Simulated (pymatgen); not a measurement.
# Diffraction lines of ZnO

Zincite (ZnO) (space group P6₃mc, No. 186), a = 3.249 Å and c = 5.206 Å. The X-ray powder pattern was calculated from the crystal structure from 0° to 40° for X-rays of 0.6887 Å (kinematic theory, neutral, spherical atoms, the atoms at rest). Lines under 0.5 % of the strongest are left out. Each line is drawn as a peak 0.12° wide.

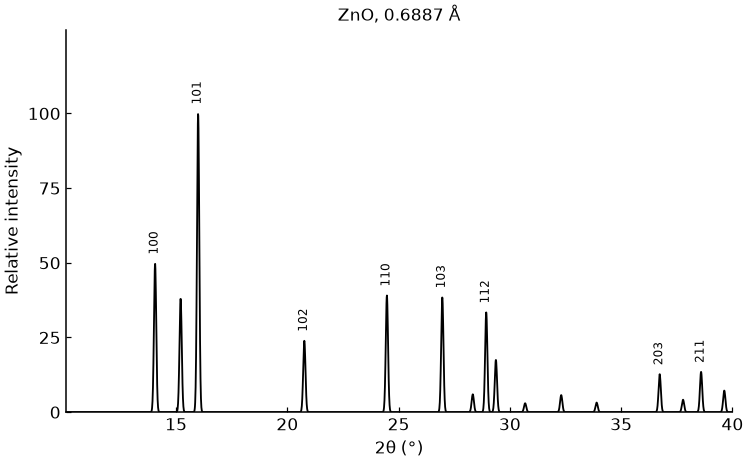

(101) dominates at 2θ = 15.99° (d = 2.475 Å). The next strongest, (100) at 14.06°, reaches 50 % of it. Towards low angles the pattern ends with (100) at 14.06°, from planes 2.814 Å apart. (101) gathers 12 equivalent planes, which helps it to its height in a powder.

The nine strongest lines:

| 2θ (°) | d (Å) | hkl | planes | relative intensity |
| --- | --- | --- | --- | --- |
| 14.06 | 2.814 | 100 | 6 | 50 |
| 15.21 | 2.603 | 002 | 2 | 38 |
| 15.99 | 2.475 | 101 | 12 | 100 |
| 20.76 | 1.911 | 102 | 12 | 24 |
| 24.47 | 1.625 | 110 | 6 | 39 |
| 26.96 | 1.477 | 103 | 12 | 38 |
| 28.94 | 1.378 | 112 | 12 | 33 |
| 29.37 | 1.358 | 201 | 12 | 18 |
| 38.59 | 1.042 | 211 | 24 | 13 |

Cost of the run (pymatgen, X-ray powder pattern, ZnO): 1.4 s of wall time on 1 thread of Arm Neoverse V2, shared host.
